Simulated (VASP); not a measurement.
## CuSe2: cell size against the level of theory

Which functional gives the lattice of CuSe2 as experiment finds it, and is a dearer one worth its cost? The levels: PBEsol, LDA, PBE, r2SCAN and PBEsol + D3(BJ). The start is a cell from a database of measured crystal structures.

Calculated with VASP 6.6.1; PBEsol, no spin polarisation; plane waves and PAW (Cu, Se), in the first sound run; inputs show where later runs differ.

## Step 1: The starting structure

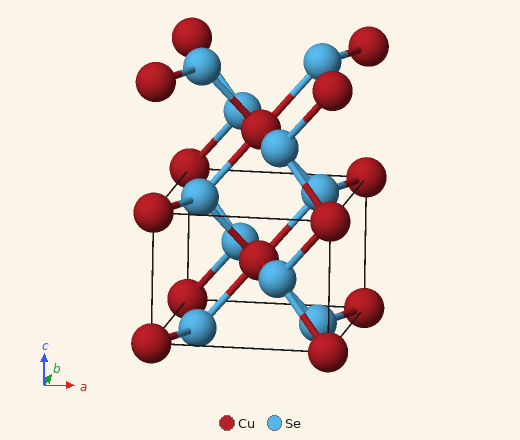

The starting structure, seen slightly off an axis (copper red, selenium blue). 1×1×2 cells are drawn. Some periodic images of atoms are drawn too.

Structure file:

```cif
data_structure
_symmetry_space_group_name_H-M 'P 1'
_symmetry_Int_Tables_number 1
_cell_length_a 5.0252
_cell_length_b 6.1941
_cell_length_c 3.7447
_cell_angle_alpha 90.000
_cell_angle_beta 90.000
_cell_angle_gamma 90.000
_cell_volume 116.56
loop_
_atom_site_label
_atom_site_type_symbol
_atom_site_fract_x
_atom_site_fract_y
_atom_site_fract_z
_atom_site_occupancy
Cu1 Cu 0.00000 0.00000 0.00000 1
Cu2 Cu 0.50000 0.50000 0.50000 1
Se3 Se 0.81650 0.61510 0.00000 1
Se4 Se 0.18350 0.38490 0.00000 1
Se5 Se 0.31650 0.88490 0.50000 1
Se6 Se 0.68350 0.11510 0.50000 1
```

## Step 2: Relaxation with PBEsol

Properties are meant for the cell that this level of theory prefers, so cell and atoms are relaxed first (ISIF = 3) until forces and stress are small; EDIFFG sets the threshold. PBEsol restores the gradient expansion of exchange and is tuned for the cells of solids.

The input, INCAR:

```
SYSTEM = CuSe2
PREC = Accurate
ENCUT = 520
EDIFF = 1E-06
NELM = 100
ISMEAR = -1
SIGMA = 0.05
LREAL = .FALSE.
ALGO = Normal
GGA = PS
NBANDS = 29
LASPH = .TRUE.
LORBIT = 11
LWAVE = .FALSE.
LCHARG = .FALSE.
KPAR = 2
IBRION = 2
NSW = 60
ISIF = 3
EDIFFG = -0.01
```

The input, POSCAR:

```
CuSe2
1.0
    5.0252000000      0.0000000000      0.0000000000
    0.0000000000      6.1941000000      0.0000000000
    0.0000000000      0.0000000000      3.7447000000
Cu Se
2 4
Direct
    0.0000000000      0.0000000000      0.0000000000
    0.5000000000      0.5000000000      0.5000000000
    0.8165000000      0.6151000000      0.0000000000
    0.1835000000      0.3849000000      0.0000000000
    0.3165000000      0.8849000000      0.5000000000
    0.6835000000      0.1151000000      0.5000000000
```

The input, KPOINTS:

```
Automatic mesh
0
Gamma
4 3 5
0 0 0
```

Potentials, in the order of the species: Cu and Se (PBE family, release 64).

On the command line:

```sh
> mpirun -np 2 vasp_std
```

Log:

```text
[banner, memory and clock lines left out]
running    2 mpi-ranks, on    1 nodes
 distrk:  each k-point on    1 cores,    2 groups
 distr:  one band on    1 cores,    1 groups

 POSCAR found type information on POSCAR CuSe
 POSCAR found :  2 types and       6 ions
|                                                                             |
|               ----> ADVICE to this user running VASP <----                  |
|                                                                             |
|     You enforced a specific xc type in the INCAR file but a different       |
|     [... a line on the potential file left out ...]
|     I HOPE YOU KNOW WHAT YOU ARE DOING!                                     |
|                                                                             |

 LDA part: xc-table for (Slater+PW92), standard interpolation
 POSCAR, INCAR and KPOINTS ok, starting setup
 FFT: planning ... GRIDC
 FFT: planning ... GRID_SOFT
 FFT: planning ... GRID
 WAVECAR not read
 entering main loop
       N       E                     dE             d eps       ncg     rms          rms(c)
DAV:   1     0.387512907194E+03    0.38751E+03   -0.19748E+04  1044   0.175E+03
DAV:   2     0.235850177207E+02   -0.36393E+03   -0.35012E+03  1054   0.377E+02
DAV:   3    -0.246527582891E+02   -0.48238E+02   -0.46267E+02  1467   0.152E+02
DAV:   4    -0.272561996905E+02   -0.26034E+01   -0.25638E+01  1427   0.347E+01
DAV:   5    -0.273324504601E+02   -0.76251E-01   -0.76127E-01  1348   0.535E+00    0.168E+01
DAV:   6    -0.295257890991E+02   -0.21933E+01   -0.54852E+01  1301   0.179E+02    0.138E+01
DAV:   7    -0.247524606945E+02    0.47733E+01   -0.15236E+01  1328   0.101E+02    0.441E+00
DAV:   8    -0.248437061750E+02   -0.91245E-01   -0.43242E+00  1654   0.495E+01    0.380E+00
DAV:   9    -0.246863344183E+02    0.15737E+00   -0.12925E+00  1505   0.264E+01    0.596E-01
DAV:  10    -0.246932226358E+02   -0.68882E-02   -0.82885E-02  1641   0.523E+00    0.456E-01
DAV:  11    -0.246894393434E+02    0.37833E-02   -0.15889E-02  1670   0.361E+00    0.127E-01
DAV:  12    -0.246896062361E+02   -0.16689E-03   -0.37598E-03  1641   0.660E-01    0.345E-02
DAV:  13    -0.246895966577E+02    0.95784E-05   -0.69180E-05  1422   0.546E-02    0.299E-02
DAV:  14    -0.246895853260E+02    0.11332E-04   -0.56439E-05  1532   0.219E-01    0.480E-03
DAV:  15    -0.246895866167E+02   -0.12907E-05   -0.15465E-05  1502   0.315E-02    0.561E-03
DAV:  16    -0.246895864954E+02    0.12129E-06   -0.66718E-08   667   0.387E-03
   1 F= -.24689586E+02 E0= -.24675237E+02  d E =-.246896E+02
 curvature:   0.00 expect dE= 0.000E+00 dE for cont linesearch  0.000E+00
 trial: gam= 0.00000 g(F)=  0.488E-01 g(S)=  0.427E-01 ort = 0.000E+00 (trialstep = 0.100E+01)
 search vector abs. value=  0.914E-01
 bond charge predicted
       N       E                     dE             d eps       ncg     rms          rms(c)
DAV:   1    -0.253202189531E+02   -0.63063E+00   -0.11447E+01  1364   0.575E+01    0.664E+00
DAV:   2    -0.253689701085E+02   -0.48751E-01   -0.80899E+00  1276   0.777E+01    0.463E+00
DAV:   3    -0.247511463333E+02    0.61782E+00   -0.21685E+00  1180   0.501E+01    0.101E+00
DAV:   4    -0.247644945153E+02   -0.13348E-01   -0.46966E-01  1601   0.764E+00    0.113E+00
DAV:   5    -0.247418474308E+02    0.22647E-01   -0.90793E-02  1554   0.867E+00    0.290E-01
DAV:   6    -0.247426055279E+02   -0.75810E-03   -0.13000E-02  1618   0.103E+00    0.175E-01
DAV:   7    -0.247423597997E+02    0.24573E-03   -0.66308E-04  1626   0.682E-01    0.426E-02
DAV:   8    -0.247423395262E+02    0.20274E-04   -0.12199E-04  1582   0.295E-01    0.152E-02
DAV:   9    -0.247423397675E+02   -0.24133E-06   -0.29239E-05  1729   0.945E-02    0.956E-03
DAV:  10    -0.247423379759E+02    0.17916E-05   -0.84499E-06  1369   0.856E-02    0.186E-03
DAV:  11    -0.247423379360E+02    0.39941E-07   -0.21613E-06   716   0.133E-02
   2 F= -.24742338E+02 E0= -.24730018E+02  d E =-.527514E-01
[... from here on, the cycles between the ionic steps are left out ...]
   3 F= -.24743592E+02 E0= -.24731577E+02  d E =-.540051E-01
   4 F= -.24745781E+02 E0= -.24734073E+02  d E =-.218948E-02
   5 F= -.24745790E+02 E0= -.24734116E+02  d E =-.219885E-02
   6 F= -.24746903E+02 E0= -.24735398E+02  d E =-.111269E-02
   7 F= -.24747068E+02 E0= -.24735629E+02  d E =-.127780E-02
   8 F= -.24747077E+02 E0= -.24735652E+02  d E =-.128705E-02
   9 F= -.24747078E+02 E0= -.24735656E+02  d E =-.128798E-02
  10 F= -.24747076E+02 E0= -.24735663E+02  d E =-.128521E-02
  11 F= -.24747109E+02 E0= -.24735657E+02  d E =-.329370E-04
 trial-energy change:   -0.000033  1 .order   -0.000034   -0.000039   -0.000028
 step:   4.3159(harm=  4.3159)  dis= 0.00258  next Energy=   -24.747146 (dE=-0.701E-04)
 bond charge predicted
       N       E                     dE             d eps       ncg     rms          rms(c)
DAV:   1    -0.247470605299E+02    0.48006E-04   -0.11356E-02  1054   0.529E-01    0.466E-02
DAV:   2    -0.247471334940E+02   -0.72964E-04   -0.94340E-04  1513   0.267E-01    0.175E-02
DAV:   3    -0.247471327389E+02    0.75510E-06   -0.57131E-05  1415   0.188E-01    0.148E-02
DAV:   4    -0.247471307746E+02    0.19643E-05   -0.66101E-06  1063   0.726E-02    0.819E-03
DAV:   5    -0.247471304250E+02    0.34963E-06   -0.26421E-06   800   0.166E-02
  12 F= -.24747130E+02 E0= -.24735584E+02  d E =-.548142E-04
 curvature:  -2.15 expect dE=-0.447E-04 dE for cont linesearch -0.266E-05
 trial: gam= 0.00000 g(F)=  0.130E-04 g(S)=  0.774E-05 ort =-0.633E-05 (trialstep = 0.183E+01)
 search vector abs. value=  0.208E-04
 reached required accuracy - stopping structural energy minimisation
```

It took 1.9 min on 2 MPI ranks of AMD EPYC 9R45, shared host; peak memory 0.46 GiB.

The logs omit lines about the potential files and the build; timing stands in the text.

From OUTCAR (step 2):

```text
ion  position               nearest neighbor table
   1  0.000  0.000  0.000-   3 2.56   4 2.56   5 2.56   6 2.56   5 2.56   6 2.56
   2  0.500  0.500  0.500-   5 2.56   6 2.56   3 2.56   4 2.56   3 2.56   4 2.56
   3  0.816  0.615  0.000-   4 2.33   1 2.56   2 2.56   2 2.56
   4  0.184  0.385  0.000-   3 2.33   1 2.56   2 2.56   2 2.56
   5  0.316  0.885  0.500-   6 2.33   2 2.56   1 2.56   1 2.56
   6  0.684  0.115  0.500-   5 2.33   2 2.56   1 2.56   1 2.56

  LATTYP: Found a simple orthorhombic cell.
 ALAT       =     3.7447000000
 B/A-ratio  =     1.3419499559
 C/A-ratio  =     1.6540977915

 Subroutine GETGRP returns: Found  8 space group operations
 (whereof  4 operations were pure point group operations)

The static configuration has the point symmetry C_2h.
 The point group associated with its full space group is D_2h.

 Found     18 irreducible k-points:

   k-points           NKPTS =     18   k-points in BZ     NKDIM =     18   number of bands    NBANDS=     29

   dimension x,y,z NGX =    40 NGY =   48 NGZ =   28
   dimension x,y,z NGXF=    80 NGYF=   96 NGZF=   56

   ENCUT  =  520.0 eV  38.22 Ry    6.18 a.u.   9.34 11.52  6.96*2*pi/ulx,y,z

   NELECT =      46.0000    total number of electrons

 k-points in reciprocal lattice and weights: Automatic mesh
   0.00000000  0.00000000  0.00000000       0.017
   0.25000000  0.00000000  0.00000000       0.033
   0.50000000  0.00000000  0.00000000       0.017
   0.00000000  0.33333333  0.00000000       0.033
   0.25000000  0.33333333  0.00000000       0.067
   0.50000000  0.33333333  0.00000000       0.033
   0.00000000  0.00000000  0.20000000       0.033
   0.25000000  0.00000000  0.20000000       0.067
   0.50000000  0.00000000  0.20000000       0.033
[...]
0.25000000  0.33333333  0.40000000       0.133
   0.50000000  0.33333333  0.40000000       0.067

 average (electrostatic) potential at core
       1 -65.9006       2 -65.9006       3 -53.6147       4 -53.6147       5 -53.6147
       6 -53.6147

 E-fermi :   5.3119

 k-point     1 :       0.0000    0.0000    0.0000
  band No.  band energies     occupation
    ...
     17       2.4272      2.00000
     18       2.4429      2.00000
     19       2.5577      2.00000
     20       3.5307      2.00000
     21       3.7517      2.00000
     22       6.0841      0.00000
     23       6.1034      0.00000
     24       6.4606      0.00000
     25       6.8504      0.00000
     26       7.9182      0.00000
    ...

 k-point     2 :       0.2500    0.0000    0.0000
  band No.  band energies     occupation
    ...
     17       2.5646      2.00000
     18       2.6646      2.00000
     19       2.7459      2.00000
     20       4.2038      2.00000
     21       4.2101      2.00000
     22       5.5224      0.02929
     23       5.8539      0.00004
     24       6.0845      0.00000
     25       6.4533      0.00000
     26       6.8135      0.00000
    ...

 k-point     3 :       0.5000    0.0000    0.0000
  band No.  band energies     occupation
    ...
     20       3.9747      2.00000
     21       5.1219      1.95624
     22       5.1219      1.95624
     23       5.3599      0.55394
     24       5.3599      0.55394
     25       6.4315      0.00000
     26       6.4315      0.00000
     27       9.1382      0.00000
     28       9.1382      0.00000
     29      10.6370      0.00000

  Total        0.0089434     -0.0016788     -0.0296565      0.0000000      0.0000000      0.0000000
  in kB        0.1269190     -0.0238243     -0.4208643      0.0000000      0.0000000      0.0000000
  external PRESSURE =      -0.1059232 kB  Pullay stress =       0.0000000 kB

  energy-cutoff  :      520.00
  volume of cell :      112.90
      direct lattice vectors                 reciprocal lattice vectors
     4.967507925  0.000000000  0.000000000     0.201308184  0.000000000  0.000000000
    -0.000000000  6.124704761  0.000000000    -0.000000000  0.163273176  0.000000000
     0.000000000  0.000000000  3.710773563     0.000000000  0.000000000  0.269485589

 POSITION                                       TOTAL-FORCE (eV/Angst)
 -----------------------------------------------------------------------------------
      4.96751      0.00000      0.00000         0.000000      0.000000      0.000000
      2.48375      3.06235      1.85539         0.000000      0.000000      0.000000
      4.02164      3.78320      3.71077        -0.007028      0.004270      0.000000
      0.94587      2.34151      0.00000         0.007028     -0.004270      0.000000
      1.53788      5.40386      1.85539        -0.007028     -0.004270      0.000000
      3.42963      0.72085      1.85539         0.007028      0.004270      0.000000
 -----------------------------------------------------------------------------------
    total drift:                               -0.000000      0.000000     -0.000000

  FREE ENERGIE OF THE ION-ELECTRON SYSTEM (eV)
  ---------------------------------------------------
  free  energy   TOTEN  =       -24.7471304250 eV

  energy  without entropy=      -24.7240376650  energy(sigma->0) =      -24.73558404

 reached required accuracy - stopping structural energy minimisation

 total charge
# of ion       s       p       d       tot
------------------------------------------
    1        0.378   0.371   9.181   9.930
    2        0.378   0.371   9.181   9.930
    3        1.492   2.223   0.061   3.776
    4        1.492   2.223   0.061   3.776
    5        1.492   2.223   0.061   3.776
    6        1.492   2.223   0.061   3.776
--------------------------------------------------
tot          6.726   9.634  18.604  34.964

[... 3 further parts left out ...]
```

CONTCAR:

```
CuSe2
   1.00000000000000
     4.9675079247510876    0.0000000000000000    0.0000000000000000
    -0.0000000000000000    6.1247047605286440    0.0000000000000000
     0.0000000000000000    0.0000000000000000    3.7107735630691310
  Cu              Se
     2     4
Direct
     1.0000000000000000    0.0000000000000000    0.0000000000000000
     0.5000000000000000    0.5000000000000000    0.5000000000000000
     0.8095883954906613    0.6176948453309306    1.0000000000000000
     0.1904116045093388    0.3823051546690694    0.0000000000000000
     0.3095883954906612    0.8823051546690694    0.5000000000000000
     0.6904116045093387    0.1176948453309305    0.5000000000000000
```

This run has no spin polarisation, although Cu can carry a moment. The k-mesh is coarse for a metal. The PAW data sets were made with PBE, which is usual practice but a small mismatch for other functionals. The run keeps the 8 symmetry operations of its start, so it cannot find a distortion of lower symmetry.

Step by step:

```
step  energy less that of the first step (eV)  largest force (eV/Å)  pressure (GPa)  volume (Å³)
   1                                   0.0000                0.5027           -1.72       116.56
   2                                  -0.0528                0.1610            0.00       113.07
   3                                  -0.0540                0.0946            0.34       112.36
   4                                  -0.0562                0.0062           -0.05       112.90
   5                                  -0.0562                0.0170           -0.15       112.96
   6                                  -0.0573                0.0133            0.03       112.92
   7                                  -0.0575                0.0128           -0.02       112.89
   8                                  -0.0575                0.0130            0.01       112.89
   9                                  -0.0575                0.0131           -0.12       112.89
  10                                  -0.0575                0.0132            0.00       112.88
  11                                  -0.0575                0.0089            0.09       112.89
  12                                  -0.0575                0.0082           -0.01       112.90
```

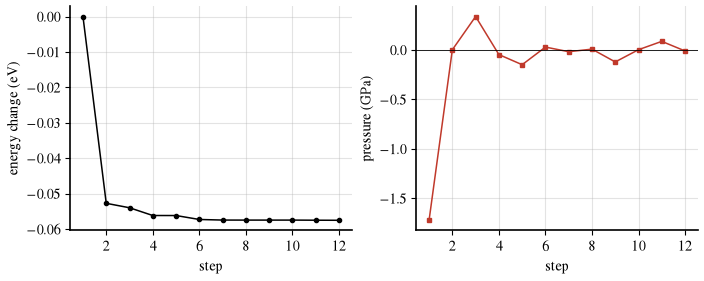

Energy and pressure along the relaxation.

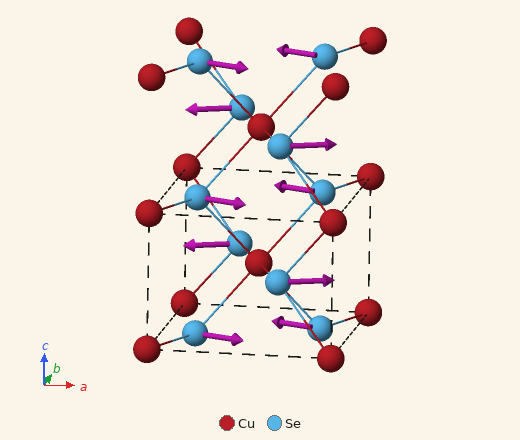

Displacements in the relaxation, exaggerated, measured against the changing cell; the longest in the cell stands for 0.04 Å. 1×1×2 cells are drawn. Some periodic images of atoms are drawn too.

```
conventional cell, symmetrised  before  after  change
                         a (Å)   5.025  4.968  -1.1 %
                         b (Å)   6.194  6.125  -1.1 %
                         c (Å)   3.745  3.711  -0.9 %
              volume (Å³/atom)   19.43  18.82  -3.1 %
```

The atoms that moved most (Å, as changes of fractional coordinates times the final cell):

```
atom      dx      dy     dz  length
 Se3  -0.034   0.016  0.000   0.038
 Se5  -0.034  -0.016  0.000   0.038
 Se6   0.034   0.016  0.000   0.038
 Se4   0.034  -0.016  0.000   0.038
```

The relaxed structure:

```xyz
6
Lattice="4.9675 0.0000 0.0000 0.0000 6.1247 0.0000 0.0000 0.0000 3.7108" Properties=species:S:1:pos:R:3 pbc="T T T"
Cu    0.0000    0.0000    0.0000
Cu    2.4838    3.0624    1.8554
Se    4.0216    3.7832    0.0000
Se    0.9459    2.3415    0.0000
Se    1.5379    5.4039    1.8554
Se    3.4296    0.7208    1.8554
```

Numbers from this step:

```yaml
electrons: 46
bands: 29
irreducible_k_points: 18
symmetry_operations: 8
free_energy_toten: -24.75 eV
energy_at_zero_smearing: -24.74 eV
fermi_energy: 5.312 eV
pressure: -0.01059 GPa
metallic: yes
scf_cycles_over_all_ionic_steps: 83
```

It ends with a largest force of 0.008 eV/Å and a pressure of -0.01 GPa. The volume lies -3.1 % from that of the database's start, which holds the thermal and zero-point expansion of its experiment. The conventional cell has a = 4.968, b = 6.125 and c = 3.711 Å.

(Continued in part 2 of 3.)

[Lines on the potential files, build, host, timing and source positions are cut from VASP's logs without a mark.]

[Logs are printed without paths, hosts, clocks, repeated set-up lines and the standing remarks that a program may print on its own settings, such as how far it seeks lower states.]

[Hosts, paths, dates, database ids (printed as entryN), source tags and the programs' standing remarks are cut or masked in the printed files.]

[A measured line is paired with the nearest computed mode of its activity, which favours agreement.]

[In band tables of VASP the shares of atoms and orbitals are scaled to a sum of 1 inside the atoms' spheres.]
